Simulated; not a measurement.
# CuCl (R3m): the cell at rest

Task: relax CuCl (R3m) tightly.

Method: DFT LDA, scalar-relativistic, plane waves, PAW; PAW set soft_1.

### 1. Set-up

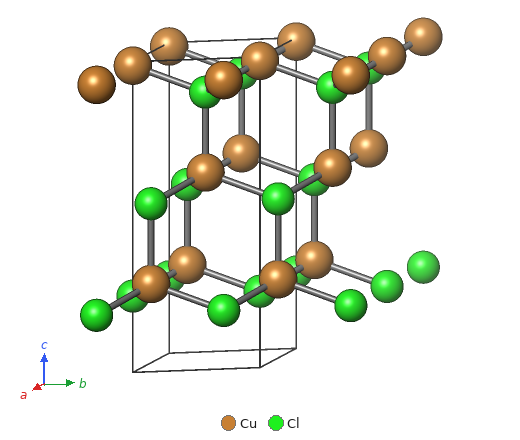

The starting structure, seen slightly off an axis (copper orange, chlorine green). 2×2×1 cells are drawn. This picture shows the conventional cell, with its axes. Bonds to atoms that aren't drawn are left out. Some periodic images of atoms are drawn too.

### 2. A coarse first look

First a cheap look: the gap decides the mesh and the occupations, the pressure tells how far the cell has to move.

input.yaml

```yaml
crystal:
  lattice:
    - [1.9171589926, 1.1068722605, 3.0685595079]
    - [-1.9171589926, 1.1068722605, 3.0685595079]
    - [0.0, -2.213744521, 3.0685595079]
  atoms:
    - { symbol: Cu, position: [0.987294, 0.987294, 0.987294] }
    - { symbol: Cl, position: [0.245706, 0.245706, 0.245706] }
kpoints:
  mp_grid: { grid: [6, 6, 6] }
hamiltonian:
  xc: lda
  pseudopotentials: { kind: paw, paw: { folder: soft_1 }, xc_functional: pbe }
scf:
  occupations: { method: gaussian, width: 0.1 }
output:
  forces: true
  stress: true
  eigenvalues: true
```

Started as:

```bash
> dft run input.yaml --threads 4 --pin off --max-ram 10240MiB --backend cpu --events-out ev --progress --plain --runs-dir out
```

Numbers of over 12 decimals in the logs are rounded to 6 here.

The log of the run:

```text
Engine: dft, x86_64-unknown-linux-gnu
Pseudopotentials: kind: paw
Pseudopotential: Cu, paw, valence charge 19, recommended cutoff 420 eV (normal), soft_1/Cu.paw
Pseudopotential: Cl, paw, valence charge 7, recommended cutoff 420 eV (normal), soft_1/Cl.paw
Functional definition: SPW92
  exchange = slater_x
  correlation = pw_c
Crystal: 2 atoms, lattice volume = 39.070 Å³
[...]
P = ⅓ Tr σ = -5.8404 GPa (-58.404 kbar)
--- Band table (eV; the first three rows and the last of 32) ---
  k-point 0: bands = [... 9 lower, 5.4063, 6.8995, 7.0275, 7.0275, 7.4332, 13.4989, 13.4989, 13.8173]
  k-point 1: bands = [... 9 lower, 5.3970, 6.4050, 6.8180, 6.8609, 8.4808, 13.0558, 13.8847, 14.0524]
  k-point 2: bands = [... 9 lower, 5.4376, 5.7780, 6.5155, 6.5760, 9.5905, 13.1175, 14.1438, 14.2472]
  k-point 31: bands = [... 9 lower, 5.4941, 5.6070, 6.4855, 6.4855, 9.6367, 13.7796, 13.8554, 13.8554]
[key lines of the parts left out:]
SCF converged after 9 iterations
Free energy (F): -7600.494664 eV
Fermi energy:    7.238173 eV
```

Run time: 2 s. Hardware: 4 threads of Intel Xeon 6975P-C (Granite Rapids), shared host; peak memory 0.36 GiB.

This step gave:

```yaml
pressure: -5.840 GPa
volume_per_atom: 19.53 Å³
gap_on_the_k_mesh: 0.4057 eV
direct_gap_on_mesh: 0.4057 eV
```

The coarse mesh shows a gap of 0.41 eV and a pressure of -5.8 GPa.

### 3. Bringing the structure to rest, k-mesh 12×12×12

Harmonic phonons are second derivatives at a point where the forces vanish, and they are wanted at zero stress, so atoms and cell are relaxed first.

input.yaml, the sections that differ from step 2:

```yaml
kpoints:
  mp_grid: { grid: [12, 12, 12] }
scf:
  occupations: { method: gaussian, width: 0.02 }
output:
  forces: true
  stress: true
  eigenvalues: true
  write_density: true
  write_potential: true
  elf: true
  volumetric_format: npy
relax:
  adjacent_minimum: "off"
  f_tol: 0.005
  max_steps: 80
  cell: { stress_tol: 0.05 }
# crystal, hamiltonian: as in step 2
```

The log of the run:

```text
[...]
Crystal: 2 atoms, lattice volume = 39.070 Å³
Basis set: ecut = 420 eV, 749 PW (Γ)
Bands: 17, of which v1, the nominal top of the filled ones, is band 13 counted from 1 (12 counted from 0)
Symmetry: 6 space group operations
[...]
k-points: 189 of 1728 (time reversal used)
[...]
SCF iter   1: F=—  HF=-7601.291760 eV  |F-HF|=—  |Δ(HF+E_count)|=         —  Δρ=9.29e-2  dr2=3.12e0  ethr=3.10e-3  ⟨swp⟩=5.1  Hψ=17406  notcnv=0
[...]
SCF iter   9: F=-7600.495948 eV  HF=-7600.495948 eV  |F-HF|=1.31e-8  |Δ(HF+E_count)|=   8.38e-8  Δρ=7.59e-6  dr2=1.91e-8  ethr=3.85e-10  ⟨swp⟩=10.6  Hψ=24117  notcnv=0
SCF 1 converged in 9 iterations: F = -7600.495948 eV  dr2 = 1.91e-8
[...]
relax step   1: F+E_penalty+E_count = -7600.49594764 eV  Δ(F+E_penalty+E_count) = +0.000e0 eV  max|allowed force component| = 4.963e-2 eV/Å  Δτ_max = 0.0000 Å  P = -5.845 GPa  Ω = 39.070 Å³  (9 SCF iters, dr2 threshold 1.00e-7 eV, accepted)
Crystal: 2 atoms, lattice volume = 37.369 Å³
Basis set: ecut = 420 eV, 725 PW (Γ)
[...]
iter 1 solved again at ethr=7.59e-6 eV; its pass at ethr=3.10e-3 eV (dr2=1.97e-3 eV) is discarded
[...]
SCF iter   5: F=-7600.548189 eV  HF=-7600.548189 eV  |F-HF|=1.03e-7  |Δ(HF+E_count)|=   8.55e-7  Δρ=2.49e-5  dr2=8.61e-8  ethr=7.69e-10  ⟨swp⟩=7.6  Hψ=22330  notcnv=0
SCF 2 converged in 5 iterations: F = -7600.548189 eV  dr2 = 8.61e-8
relax step   2: F+E_penalty+E_count = -7600.54818861 eV  Δ(F+E_penalty+E_count) = -5.224e-2 eV  max|allowed force component| = 5.940e-2 eV/Å  Δτ_max = 0.0028 Å  P = -3.678 GPa  Ω = 37.369 Å³  energy of the carried Pulay correction = +7.631e-4 eV  (5 SCF iters, dr2 threshold 2.00e-7 eV, accepted)
Crystal: 2 atoms, lattice volume = 34.767 Å³
Basis set: ecut = 420 eV, 675 PW (Γ)
[...]
SCF iter   6: F=-7600.573845 eV  HF=-7600.573845 eV  |F-HF|=5.13e-8  |Δ(HF+E_count)|=   1.73e-7  Δρ=1.53e-5  dr2=5.77e-8  ethr=7.69e-10  ⟨swp⟩=10.0  Hψ=22802  notcnv=0
SCF 3 converged in 6 iterations: F = -7600.573845 eV  dr2 = 5.77e-8
  Residual-converged pass: ⟨swp⟩=1.0  Hψ=3976  notcnv=0  max |occ|·‖R‖ = 7.1e-9 eV (tolerance 1.0e-8 eV)  dr2=5.77e-8  dr2_onsite=6.68e-9  max |Δocc| = 2.2e-131
relax step   3: F+E_penalty+E_count = -7600.57384501 eV  Δ(F+E_penalty+E_count) = -2.566e-2 eV  max|allowed force component| = 4.137e-2 eV/Å  Δτ_max = 0.0095 Å  P = +1.164 GPa  Ω = 34.767 Å³  energy of the carried Pulay correction = +2.040e-3 eV  (6 SCF iters, dr2 threshold 2.00e-7 eV, accepted)
[...]
relax step   4: F+E_penalty+E_count = -7600.57559523 eV  Δ(F+E_penalty+E_count) = -1.750e-3 eV  max|allowed force component| = 4.439e-2 eV/Å  Δτ_max = 0.0017 Å  P = -0.088 GPa  Ω = 35.338 Å³  energy of the carried Pulay correction = +1.748e-3 eV  (5 SCF iters, dr2 threshold 2.00e-7 eV, accepted)
[...]
relax step   5: F+E_penalty+E_count = -7600.57645719 eV  Δ(F+E_penalty+E_count) = -8.620e-4 eV  max|allowed force component| = 1.767e-2 eV/Å  Δτ_max = 0.0133 Å  P = -0.033 GPa  Ω = 35.318 Å³  energy of the carried Pulay correction = +1.758e-3 eV  (6 SCF iters, dr2 threshold 1.23e-7 eV, accepted)
[...]
relax step   6: F+E_penalty+E_count = -7600.57668824 eV  Δ(F+E_penalty+E_count) = -2.311e-4 eV  max|allowed force component| = 1.195e-3 eV/Å  Δτ_max = 0.0094 Å  P = +0.000 GPa  Ω = 35.304 Å³  energy of the carried Pulay correction = +1.765e-3 eV  (6 SCF iters, dr2 threshold 1.95e-8 eV, accepted)
[...]
SCF iter   1: F=—  HF=-7600.575005 eV  |F-HF|=—  |Δ(HF+E_count)|=         —  Δρ=1.51e-4  dr2=2.28e-6  ethr=2.13e-6  ⟨swp⟩=2.8  Hψ=25221  notcnv=0
eigensolver tolerance schedule: the retry pair's looser diagonalisation over-reported the residual by 242.58 of it (diagonalisation noise at 0.20 of the residual, at the tolerance the schedule requests for it); recorded, not acted on — ethr = c·dr2/N_el stays at c = 1.0e-1
[...]
SCF iter   2: F=—  HF=-7600.575011 eV  |F-HF|=—  |Δ(HF+E_count)|=   5.84e-6  Δρ=5.12e-4  dr2=5.16e-5  ethr=8.76e-9  ⟨swp⟩=3.1  Hψ=6608  notcnv=0
[...]
SCF iter   7: F=-7600.575006 eV  HF=-7600.575006 eV  |F-HF|=9.09e-13  |Δ(HF+E_count)|=  1.09e-11  Δρ=9.72e-8  dr2=1.14e-12  ethr=1.00e-12  ⟨swp⟩=6.0  Hψ=13914  notcnv=0
SCF 7 converged in 7 iterations: F = -7600.575006 eV  dr2 = 1.14e-12
relax step   7: F+E_penalty+E_count = -7600.57500561 eV  Δ(F+E_penalty+E_count) = +1.683e-3 eV  max|allowed force component| = 1.273e-3 eV/Å  Δτ_max = 0.0000 Å  P = -0.015 GPa  Ω = 35.304 Å³  stress off target by 3.06e-2 GPa  SCF on the basis re-selected at this cell (its energy is not comparable with the rows above)  (7 SCF iters)
basis re-selected at this cell: Δ(F+E_penalty+E_count) = +1.683e-3 eV, ΔP = -0.016 GPa vs the last step (what re-selecting the basis moved, of the pressure what is left beyond the Pulay correction that the steps carried, after the strain that the cell walked since its last selection, with what the two solves' SCF thresholds leave and, on support functions, any second-order correction that the steps lacked; it is no measure of the basis error at this ecutwfc). The dense FFT grid was sized anew with the basis: this SCF ran on 25×25×25 points, the steps before it on 27×27×27, so part of this shift can come from that change (see relax.cell in the input reference). [rest of the remark cut]
SCF converged after 7 iterations
Free energy (F): -7600.575006 eV
[...]
Internal energy: -7600.575006 eV  (E = F + TS)
E sigma→0 (E₀):  -7600.575006 eV
Fermi energy:    8.759758 eV
[...]
--- Forces (eV/Å), atoms counted from 1 ---
  atom   1  Cu     0.00000000    -0.00000000     0.00127353
  atom   2  Cl     0.00000000    -0.00000000    -0.00127338
  max |Σ_I F_I| component: 1.57e-7 eV/Å
--- Stress (GPa, compression-positive) ---
       -0.030599      -0.000000      -0.000000
       -0.000000      -0.030599      -0.000000
       -0.000000      -0.000000       0.015683
  P = ⅓ Tr σ = -0.0152 GPa (-0.152 kbar)
--- Band table (eV; the first three rows and the last of 189) ---
  k-point 0: bands = [... 9 lower, 6.4601, 8.4366, 8.4408, 8.4408, 9.0783, 14.9760, 14.9760, 15.0038]
  k-point 1: bands = [... 9 lower, 6.4540, 8.1587, 8.3921, 8.3949, 9.4801, 14.8221, 15.0874, 15.1107]
  k-point 2: bands = [... 9 lower, 6.4441, 7.7359, 8.2691, 8.2693, 10.1807, 14.5483, 15.3481, 15.3658]
  k-point 188: bands = [... 9 lower, 6.5494, 6.6266, 7.6961, 7.6961, 11.3751, 15.4597, 15.4597, 15.6372]
--- Relaxed structure (6 steps of the walk, 6 accepted, 1 SCFs on fresh bases) ---
  F+E_penalty+E_count = -7600.57500561 eV   max|allowed force component| = 1.273e-3 eV/Å   (the final SCF, on the basis selected at the relaxed cell)
  cell:  # Å, volume = 35.3041 Å³
    - [1.842189, 1.063588, 3.003076]
    - [-1.842189, 1.063588, 3.003076]
    - [-1.3728159073881554e-17, -2.127177, 3.003076]
  atoms:
    - { symbol: Cu, position: [0.991288, 0.991288, 0.991288] }
    - { symbol: Cl, position: [0.241712, 0.241712, 0.241712] }
```

Elapsed: 14 s, on 4 threads; peak memory 0.53 GiB.

The steps of the relaxation:

| step | energy less that of the first step (eV) | largest force component (eV/Å) | pressure (GPa) | volume (Å³) |
| --- | --- | --- | --- | --- |
| 1 | 0.0000 | 0.0496 | -5.84 | 39.07 |
| 2 | -0.0522 | 0.0594 | -3.68 | 37.37 |
| 3 | -0.0779 | 0.0414 | 1.16 | 34.77 |
| 4 | -0.0796 | 0.0444 | -0.09 | 35.34 |
| 5 | -0.0805 | 0.0177 | -0.03 | 35.32 |
| 6 | -0.0807 | 0.0012 | 0.00 | 35.30 |
| 7* | -0.0791 | 0.0013 | -0.02 | 35.30 |

Relaxation steps marked * repeat the geometry before them on a plane-wave basis chosen anew for their cell, so energy and pressure can jump there.

The run keeps the 6 symmetry operations that it works with, so distortions that break them were not tested.

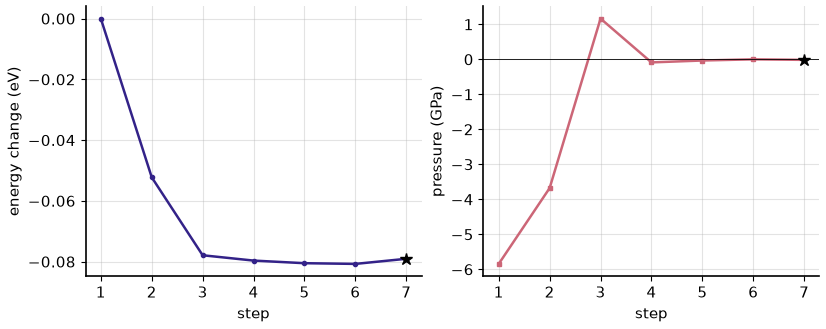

Energy and pressure along the relaxation. Stars mark steps on a basis chosen anew.

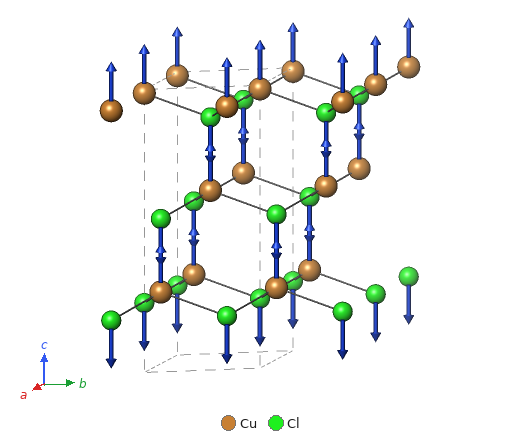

Displacements in the relaxation, exaggerated, measured against the changing cell; the longest in the cell stands for 0.04 Å. Bonds to atoms that aren't drawn are left out. 2×2×1 conventional cells are drawn. Some periodic images of atoms are drawn too.

| cell as run | before | after | change |
| --- | --- | --- | --- |
| a (Å) | 3.784 | 3.680 | -2.7 % |
| b (Å) | 3.784 | 3.680 | -2.7 % |
| c (Å) | 3.784 | 3.680 | -2.7 % |
| α (°) | 60.89 | 60.08 | -1.3 % |
| β (°) | 60.89 | 60.08 | -1.3 % |
| γ (°) | 60.89 | 60.08 | -1.3 % |
| volume (Å³/atom) | 19.53 | 17.65 | -9.6 % |

The atoms that moved most (Å, as changes of fractional coordinates times the final cell):

| atom | dx | dy | dz | length |
| --- | --- | --- | --- | --- |
| Cu1 | 0.000 | 0.000 | 0.036 | 0.036 |
| Cl2 | 0.000 | 0.000 | -0.036 | 0.036 |

Final coordinates:

```xyz
2
Lattice="1.8422 1.0636 3.0031 -1.8422 1.0636 3.0031 0.0000 -2.1272 3.0031" Properties=species:S:1:pos:R:3 pbc="T T T"
Cu    0.0000    0.0000    8.9307
Cl    0.0000    0.0000    2.1776
```

This step gave:

- pressure: -0.01517 GPa
- gap on the k-mesh: 0.6374 eV
- volume per atom: 17.65 Å³
- direct gap on mesh: 0.6374 eV

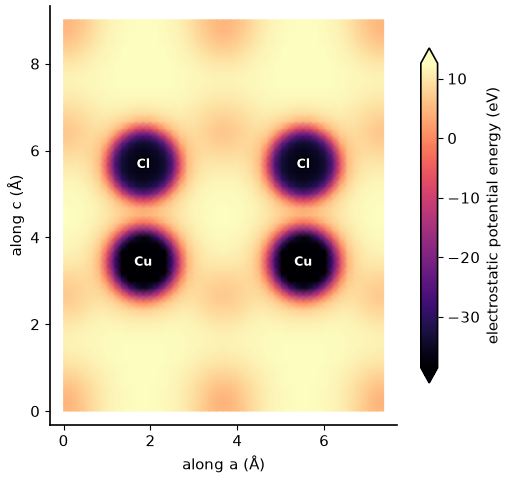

Electrostatic potential energy in the ac plane of the conventional cell at fractional y = 0.000, with atoms of Cu and Cl within 0.2 Å of it. With pseudopotentials it is smooth inside the atoms' cores, unlike the true potential. The map starts off the cell's origin, so that atoms lie inside it.

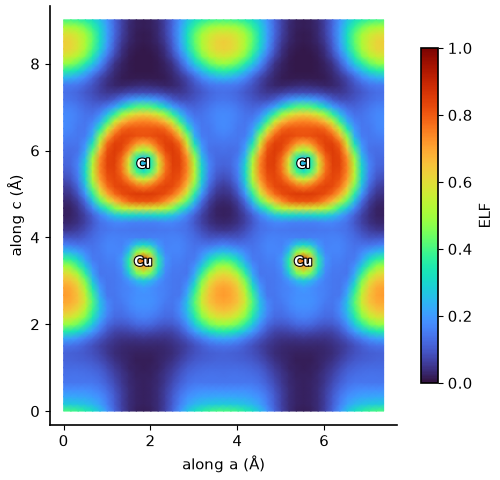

ELF in the ac plane of the conventional cell at fractional y = 0.000, with atoms of Cu and Cl within 0.2 Å of it. It is the smooth field of the valence electrons, not physical close to the nuclei. The map starts off the cell's origin, so that atoms lie inside it.

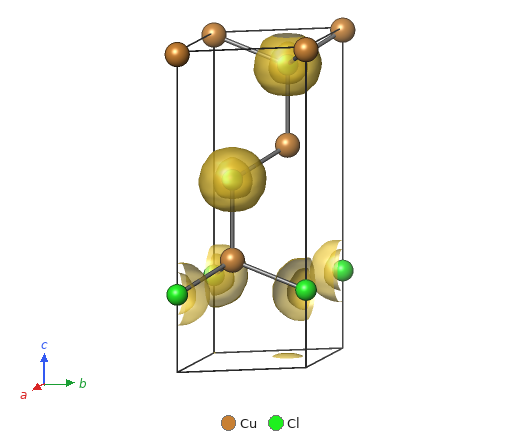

Surface of ELF = 0.79. Bonds to atoms that aren't drawn are left out.

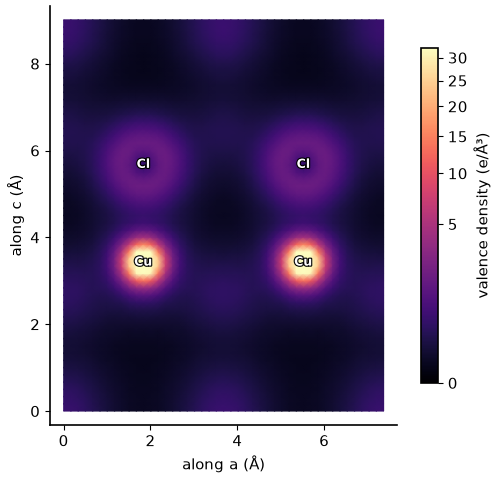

Valence density in the ac plane of the conventional cell at fractional y = 0.000, with atoms of Cu and Cl within 0.2 Å of it. It is the smooth field of the valence electrons, not physical close to the nuclei. The map starts off the cell's origin, so that atoms lie inside it. The colour scale is stretched toward low values.

In this step the volume went from 19.53 to 17.65 Å³/atom.

### 4. Relaxation, k-mesh 9×9×9

The relaxation is repeated from its end, on the mesh and smearing that suit the cell and gap now reached.

input.yaml, the sections that differ from step 3:

```yaml
crystal:
  lattice:
    - [1.8421888924, 1.063588253, 3.0030764874]
    - [-1.8421888924, 1.063588253, 3.0030764874]
    - [0.0, -2.1271765059, 3.0030764874]
  atoms:
    - { symbol: Cu, position: [0.9912881128, 0.9912881128, 0.9912881128] }
    - { symbol: Cl, position: [0.2417118872, 0.2417118872, 0.2417118872] }
kpoints:
  mp_grid: { grid: [9, 9, 9] }
# hamiltonian, scf, output, relax: as in step 3
```

The log of the run:

```text
[...]
Crystal: 2 atoms, lattice volume = 35.304 Å³
Basis set: ecut = 420 eV, 701 PW (Γ)
Bands: 17, of which v1, the nominal top of the filled ones, is band 13 counted from 1 (12 counted from 0)
Symmetry: 6 space group operations
[...]
k-points: 85 of 729 (time reversal used)
[...]
k-point 84: bands = [... 9 lower, 6.5242, 6.6598, 7.5090, 7.6585, 11.8582, 14.6803, 15.7474, 15.9758]
--- Relaxed structure (1 steps of the walk, 1 accepted, 1 SCFs on fresh bases) ---
[...]
cell:  # Å, volume = 35.3041 Å³
    - [1.842189, 1.063588, 3.003076]
    - [-1.842189, 1.063588, 3.003076]
    - [0.0, -2.127177, 3.003076]
  atoms:
    - { symbol: Cu, position: [0.9912881128, 0.9912881128, 0.991288] }
    - { symbol: Cl, position: [0.2417118872, 0.2417118872, 0.241712] }
[key lines of the parts left out:]
SCF converged after 7 iterations
Free energy (F): -7600.574936 eV
Fermi energy:    8.759921 eV
P = ⅓ Tr σ = -0.0157 GPa (-0.157 kbar)
```

The job ended after 2.3 s (4 threads; peak memory 0.45 GiB).

Little changed from the start: no atom moved by 0.005 Å and no cell edge by 0.1 %.

Numbers from this step:

- pressure: -0.01567 GPa
- gap on the k-mesh: 0.6372 eV
- direct gap on mesh: 0.6372 eV

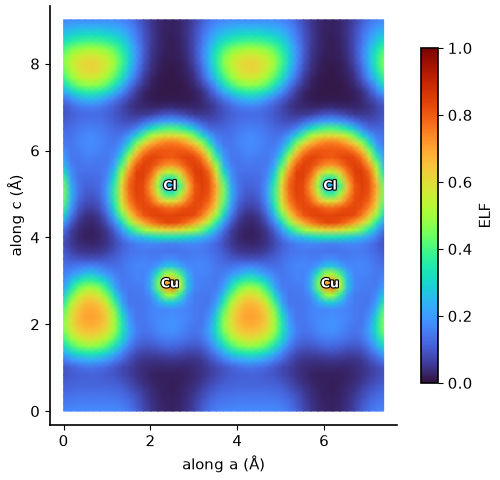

ELF in the ac plane of the conventional cell at fractional y = 0.333, with atoms of Cu and Cl within 0.2 Å of it. It is the smooth field of the valence electrons, not physical close to the nuclei.

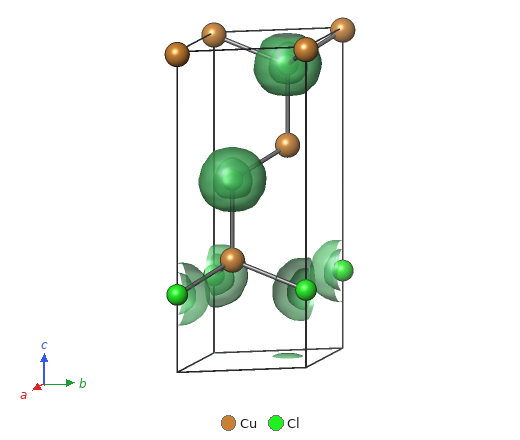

Surface of ELF = 0.79. Bonds to atoms that aren't drawn are left out.

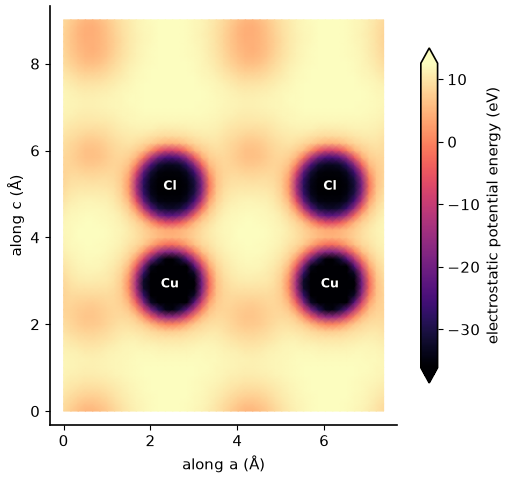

Electrostatic potential energy in the ac plane of the conventional cell at fractional y = 0.333, with atoms of Cu and Cl within 0.2 Å of it. With pseudopotentials it is smooth inside the atoms' cores, unlike the true potential.

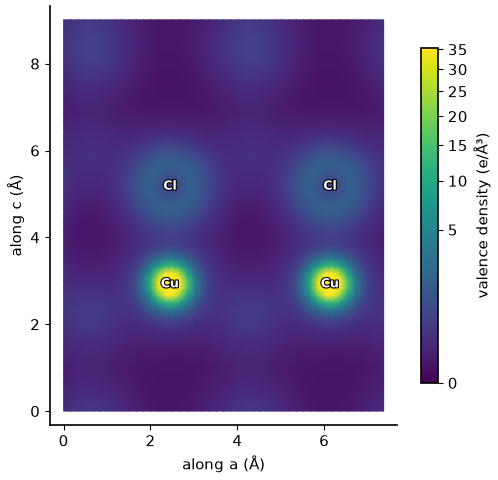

Valence density in the ac plane of the conventional cell at fractional y = 0.333, with atoms of Cu and Cl within 0.2 Å of it. It is the smooth field of the valence electrons, not physical close to the nuclei. The colour scale is stretched toward low values.

In this step the volume went from 17.65 to 17.65 Å³/atom.

[end of part 1 of 2]

[Logs are printed without paths, hosts, clocks, repeated set-up lines and the standing remarks that a program may print on its own settings, such as how far it seeks lower states.]

[Hosts, paths, dates, database ids (printed as entryN), source tags and the programs' standing remarks are cut or masked in the printed files.]
